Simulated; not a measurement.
# Bi₂Rh: crystal structure

Bi₂Rh in the monoclinic space group P2₁/c, with a = 6.954 Å, b = 6.857 Å, c = 7.006 Å and β = 117.1°. Cell and atoms were relaxed with r²SCAN.

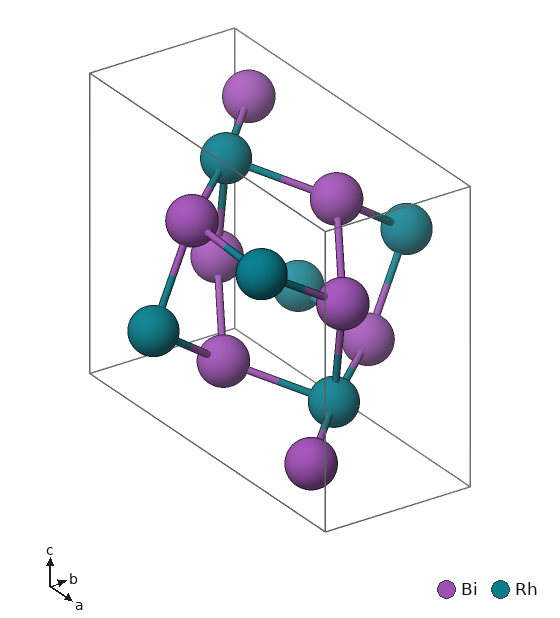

Thin lines mark the conventional cell.

Of the 8 Bi atoms in the cell, 4 have three Rh neighbours, 2.69–2.71 Å away. The other 4 have three Rh and one Bi neighbours, three at 2.76–2.79 Å and one at 3.07 Å. Around each Rh lie six Bi, at the corners of a distorted octahedron, 2.69–2.79 Å away.

The conventional cell holds 4 formula units in 297.4 Å³, which makes a density of 11.63 g/cm³.

Measured cost: 13 min on 4 threads of Arm Neoverse V1, shared host (cell relaxation, r2SCAN, Bi2Rh, 12 atoms, k-mesh 6×6×6, cutoff 500 eV).
